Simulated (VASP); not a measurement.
# How the atoms of SiO₂ vibrate

Quartz (SiO₂), trigonal, space group P3₁21 (No. 152). The arrows show how the atoms move in one of the vibrations at the zone centre; half a period later all arrows turn round. Modes computed with PBE in VASP, at the computed lattice constants.

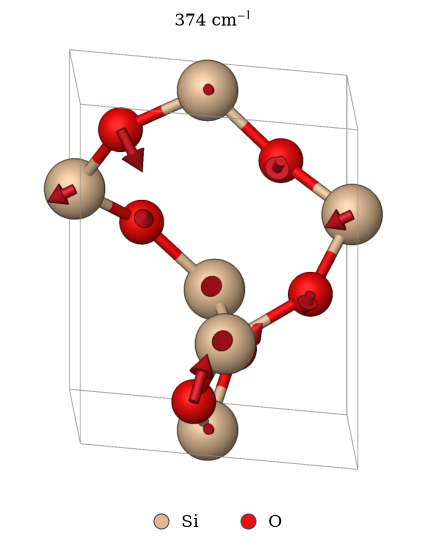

The mode at 374 cm⁻¹ is twofold, so the motion can also point elsewhere; in it O has 77 % of the kinetic energy.

Run time: 4.6 min on 16 MPI ranks of Intel Xeon Platinum 8488C (Sapphire Rapids), shared host (VASP, finite displacements, PBE, SiO2, 9 atoms, k-mesh 6×6×4, cutoff 520 eV).
